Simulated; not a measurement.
# The substitutional impurity B_Mg in MgF2 (P4_2/mnm) at charge −1, part 2 of 2

How does the lattice of MgF2 (P4_2/mnm) respond to B_Mg at charge −1, and which states lie at the filling edge? The model is a cell of 72 host atoms with 1 Mg taken out and 1 B put in.

Plane-wave PAW DFT, PBEsol; relaxation and single points of a defect supercell at fixed charge in a uniform background.

So far: Set-up; Relaxing the atoms, PBEsol.

### 3. Levels and charges at this geometry

Level of this step: plane-wave PAW DFT, PBEsol; single point of a charged defect supercell on the structure relaxed with PBEsol; PAW set soft_1.

Defect states can disperse in a cell of this size, so the energy is taken again at a 2×2×2 shifted mesh, on the relaxed structure. This run also reports how far each state near the gap is spread.

The sampling is now a 2×2×2 shifted mesh.

Input file qm1.point/input.yaml:

```yaml
crystal:
  checkpoint: "../qm1.relax.run"
  host: checkpoint
total_charge: -1
basis:
  ecutwfc: 420
  xc_grid: 2
hamiltonian:
  xc: pbesol
  pseudopotentials: { kind: paw, paw: { folder: soft_1 }, xc_functional: pbe }
kpoints:
  mp_grid: { grid: [2, 2, 2], shift: [0.5, 0.5, 0.5] }
scf:
  occupations: { method: fermi_dirac, width: 0.01 }
  max_iter: 100
output:
  forces: true
  eigenvalues: true
  charged_corrections:
    epsilon: [2.03, 2.03, 2.06]
    static_epsilon: [5.73, 5.73, 4.84]
    defect_position: [0.5, 0.5, 0.666667]
  eigenstates: { localisation: true }
  populations: true
  band_densities: [{ bands: [v1, v1] }, { bands: [c1, c1] }]
  write_density: true
  write_potential: true
  volumetric_format: npy
  elf: true
checkpoint:
  read: "../qm1.relax.run"
  write: "../qm1.point.run"
  compress: false
  write_wavefunctions: false
  write_every: 100000
```

Run with:

```bash
$ dft run input.yaml --threads 4 --pin off --max-ram 7536MiB --backend cpu --events-out ev --progress --plain --runs-dir out
```

Numbers of over 12 decimals in the logs are rounded to 6 here.

The log of the run:

```text
[...]
crystal.checkpoint: the structure is that of <dir>, a `relax` run, at its step 6: its result, under pbesol at a charge of -1 e; 72 atoms read, 0 with a starting moment; crystal.structure_sha256 for this input is
[...]
Crystal: 72 atoms, lattice volume = 791.292 Å³
Basis set: ecut = 420 eV, 15483 PW (Γ), exchange–correlation on 128×128×128 points (8 copies of the dense FFT grid, shifted against one another)
Bands: 357, of which v1, the nominal top of the filled ones, is band 285 counted from 1 (284 counted from 0)
Symmetry: 1 space group operations
[...]
k-points: 4 of 8 (time reversal used)
[...]
iter 1 solved again at ethr=3.56e-8 eV; its pass at ethr=3.10e-3 eV (dr2=2.03e-4 eV) is discarded
[...]
SCF iter   3: F=-82655.359177 eV  HF=-82655.359177 eV  |F-HF|=9.30e-8  |Δ(HF+E_count)|=   3.72e-7  Δρ=5.41e-6  dr2=8.92e-8  ethr=1.75e-11  ⟨swp⟩=12.0  Hψ=9285  notcnv=0
SCF 1 converged in 3 iterations: F = -82655.359177 eV  dr2 = 8.92e-8
[...]
SCF converged after 3 iterations
Free energy (F): -82655.359177 eV
[...]
Internal energy: -82655.359177 eV  (E = F + TS)
E sigma→0 (E₀):  -82655.359177 eV
Fermi energy:    7.617169 eV
[...]
--- Forces (eV/Å), atoms counted from 1 ---
  atom   1  Mg     0.00270741     0.00444522     0.00026210
  atom   2  Mg    -0.00268382     0.00381171     0.00377460
  [... 12 atoms left out ...]
  atom  15  F     -0.00531017    -0.00156424     0.00016243
  [... 12 atoms left out ...]
  atom  28  F     -0.00257080     0.00331762    -0.00336420
  [... 5 atoms left out ...]
  atom  34  F     -0.00329870     0.00383346     0.00154918
  atom  35  F     -0.00352200     0.00143655     0.00065757
  [... 12 atoms left out ...]
  atom  48  F     -0.00262258     0.00330576    -0.00319307
  [... 5 atoms left out ...]
  atom  54  F     -0.00049322     0.00525156     0.00141061
  [... 1 atom left out ...]
  atom  56  Mg    -0.00639876     0.00287410    -0.00724561
  [... 5 atoms left out ...]
  atom  62  Mg    -0.00151525     0.00201412     0.00647478
  [... 5 atoms left out ...]
  atom  68  B      0.01261891    -0.00663902    -0.00180275
  [... 2 atoms left out ...]
  atom  71  F     -0.00215067    -0.00025725     0.00112204
  [... 1 atom left out ...]
  max |Σ_I F_I| component: 1.44e-5 eV/Å
[...]
F Makov-Payne    = n/a  (the rows are of the electrons' constant alone; dft place-levels tells what screens the charge)
[...]
--- Band table (eV) ---
[...]
[... further k-points left out ...]
--- Löwdin populations: 72 sites ---
  site symbol       q [e]
     0     Mg      8.3464
     1     Mg      8.3464
  [... 12 atoms left out ...]
    14      F      7.6723
  [... 12 atoms left out ...]
    27      F      7.6929
  [... 5 atoms left out ...]
    33      F      7.6899
    34      F      7.7765
  [... 12 atoms left out ...]
    47      F      7.6966
  [... 5 atoms left out ...]
    53      F      7.6938
  [... 1 atom left out ...]
    55     Mg      8.3504
  [... 5 atoms left out ...]
    61     Mg      8.3502
  [... 5 atoms left out ...]
    67      B      2.7828
  [... 2 atoms left out ...]
    70      F      7.6640
  [... 1 atom left out ...]
  spilling = 0.004297 (of n_electrons = 570.000000)
--- Band densities, each state counted as filled ---
  window                                       electrons  max residual (eV)  cut levels
  bands: [v1, v1]                               2.000000             2.7e-9           0
  bands: [c1, c1]                               2.000000             1.5e-4           0
```

Run time: 84 s. Hardware: 4 threads of Arm Neoverse V1, shared host; peak memory 4.8 GiB.

Under PBEsol at a 2×2×2 shifted mesh the largest force component on this structure is 0.02 eV/Å.

States next to the filling edge at the first k-point, on the run's own zero (eigenstates.tsv). The participation number counts the atoms that a state is spread over, of 72; bands count from 0.

| spin | band | energy (eV) | occupation | participation | largest share on | share |
| --- | --- | --- | --- | --- | --- | --- |
| both | 279 | 1.994 | 2.00 | 7.5 | F34 | 0.24 |
| both | 280 | 1.999 | 2.00 | 5.9 | F15 | 0.32 |
| both | 281 | 2.059 | 2.00 | 8.7 | F28 | 0.22 |
| both | 282 | 2.082 | 2.00 | 8.0 | F54 | 0.21 |
| both | 283 | 2.183 | 2.00 | 11.6 | F48 | 0.17 |
| both | 284 | 5.775 | 2.00 | 3.5 | B68 | 0.50 |
| both | 285 | 9.542 | 0.00 | 2.5 | B68 | 0.62 |
| both | 286 | 9.619 | 0.00 | 40.5 | B68 | 0.12 |
| both | 287 | 9.964 | 0.00 | 3.5 | B68 | 0.52 |
| both | 288 | 10.378 | 0.00 | 3.5 | B68 | 0.51 |
| both | 289 | 10.943 | 0.00 | 52.8 | B68 | 0.05 |

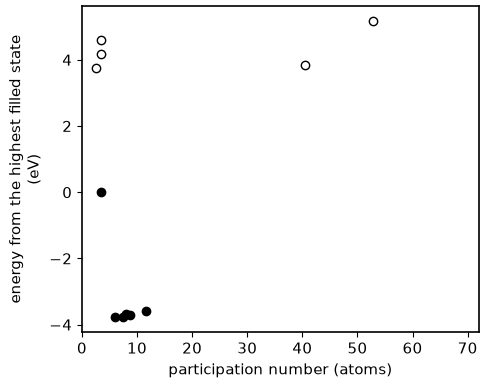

States next to the filling edge at the first k-point: energy against spread. Filled marks are occupied, open marks empty.

Under PBEsol at the first k-point of a 2×2×2 shifted mesh, the highest filled state is spread over 4 of 72 atoms, and the lowest empty one, 3.77 eV above it, is spread over 2 of 72 atoms.

Löwdin populations of the atoms near the centre, and their excess over far atoms of the same element, which can also hold differences between inequivalent host sites (the log counts sites from 0):

| atom | distance from the centre (Å) | electrons | excess |
| --- | --- | --- | --- |
| B68 | 0.02 | 2.783 | - |
| F71 | 2.11 | 7.664 | -0.114 |
| F15 | 2.11 | 7.672 | -0.106 |
| F54 | 2.22 | 7.694 | -0.084 |
| F34 | 2.22 | 7.690 | -0.088 |
| F48 | 2.22 | 7.697 | -0.081 |
| F28 | 2.23 | 7.693 | -0.085 |
| Mg56 | 3.05 | 8.350 | 0.004 |

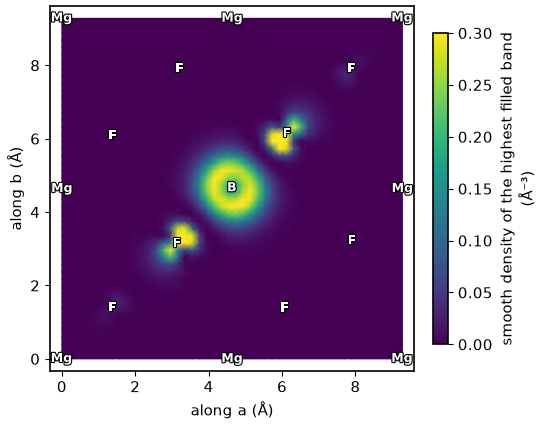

Smooth density of the highest filled band in the ab plane at fractional z = 0.667, through the centre, with atoms of Mg and F and B within 0.45 Å of it.

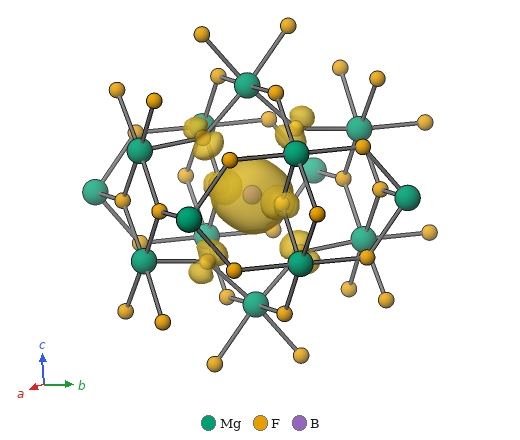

Surface of smooth density of the highest filled band = 0.06 Å⁻³, which holds about 70 % of the integral of its size. Atoms within 5.5 Å of the centre are drawn.

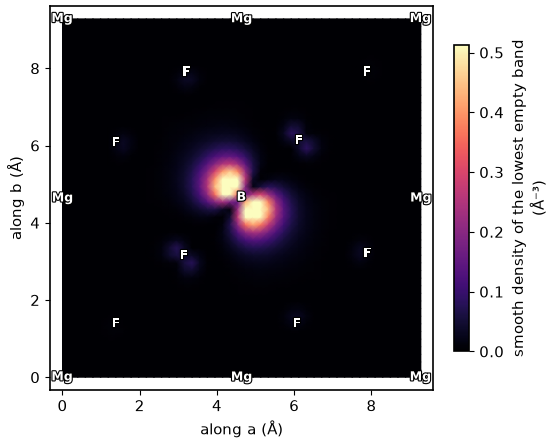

Smooth density of the lowest empty band in the ab plane at fractional z = 0.667, through the centre, with atoms of Mg and F and B within 0.45 Å of it.

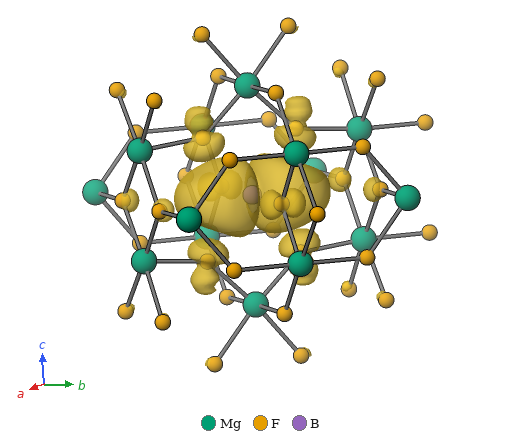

Surface of smooth density of the lowest empty band = 0.011 Å⁻³, which holds about 70 % of the integral of its size. Atoms within 5.5 Å of the centre are drawn.

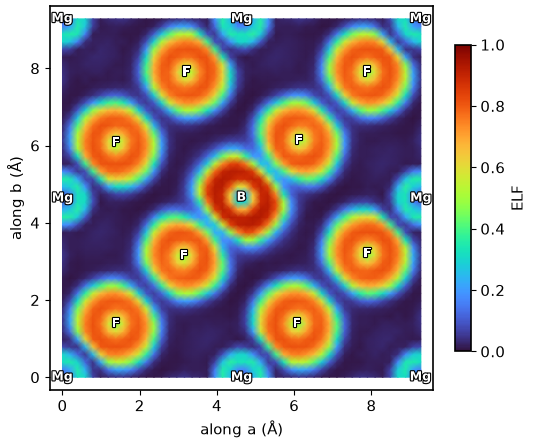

ELF in the ab plane at fractional z = 0.667, through the centre, with atoms of Mg and F and B within 0.45 Å of it. It is the smooth field of the valence electrons, not physical close to the nuclei.

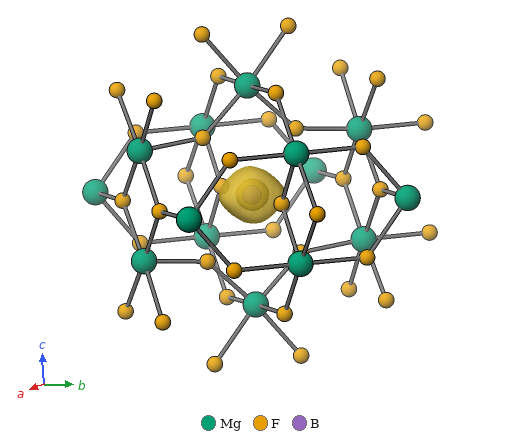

Surface of ELF = 0.85. Atoms within 5.5 Å of the centre are drawn.

### 4. What came out

```
charge                                                                 : −1
total moment                                                           : none, the run has no spin polarisation
energy gained in the first finished relaxation of this state as set up : 2.00 eV, from the randomly displaced start
largest displacement from the ideal sites                              : 0.23 Å
neighbours of B68                                                      : F 2.10, F 2.12, F 2.21, F 2.22, F 2.22, F 2.23 Å
correction by place-levels, image charge and alignment (PBEsol)        : 0.50 eV
move of B68 off its site                                               : 0.02 Å
highest filled state at the first k-point                              : spread over 4 of 72 atoms
lowest empty state at the first k-point                                : 3.77 eV above it, spread over 2 of 72 atoms
```

**Reading.** At charge −1 the cell relaxes by 2.00 eV from its start (a figure that depends in part on that start) in its first finished relaxation; after the last one (PBEsol) atoms stand up to 0.23 Å from the ideal sites; at the first k-point the highest filled state is spread over 4 of 72 atoms and the lowest empty one lies 3.77 eV above it. place-levels (PBEsol) holds charge −1 at 0 μB, and puts (0/−1) at 6.63 eV above the valence top, with a gap of 6.89 eV. The energy fell by 2.000 eV from the randomly displaced start; against the sites as typed, F28 ends farthest off, by 0.23 Å, once the mean shift is taken out. Against a neutral run at the same places, place-levels reads the difference in charge as narrow (1.24 Å where it is widest against the cell, wide from 1.59 Å); the carrier so read can be that of either run. Limits: PBEsol makes the gap too small and tends to spread out bound carriers.

[Logs are printed without paths, hosts, clocks, repeated set-up lines and the standing remarks that a program may print on its own settings, such as how far it seeks lower states.]

[Hosts, paths, dates, database ids (printed as entryN), source tags and the programs' standing remarks are cut or masked in the printed files.]

[A defect's name tells the site on which it was built; relaxed atoms can leave that site.]

[For some hosts the program warned that the k-mesh of the response run may be too coarse for force constants and the static dielectric constant; such warnings are not shown here.]
